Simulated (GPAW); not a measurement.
# Bands of CaGaSiH along high-symmetry lines

CaGaSiH, trigonal, space group P3m1 (No. 156), with a = 4.091 Å and c = 4.763 Å. The bands below were calculated in GPAW with the LDA functional (a plane-wave cutoff of 600 eV). Dots are the computed points. Zero is the top of the valence band.

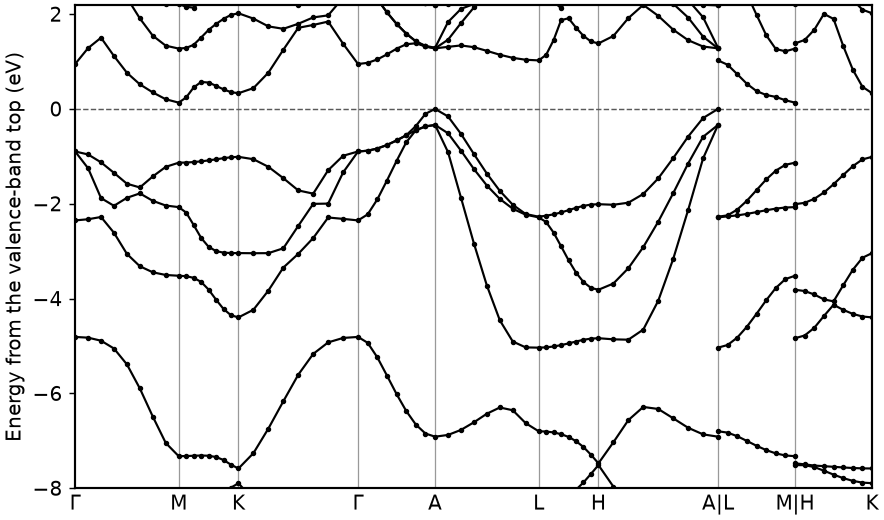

On the lines shown, the highest filled state is at A, the lowest empty one at M. That makes an indirect gap of 0.13 eV. Vertical transitions start at 1.27 eV, at M. Gaps from LDA tend to fall short of measured ones, often by a third or more.

Wall times in the study that this comes from, which may hold more runs than are used here (GPAW, LDA, CaGaSiH, 4 atoms, cutoff 600 eV), all on 4 MPI ranks of Arm Neoverse V1, shared host:

| run | k-mesh | wall time |
| --- | --- | --- |
| SCF | 6×6×6 | 10 s |
| bands | – | 16 s |

Each time is that of one step. Some steps read the files of earlier runs, which need not all be listed here.
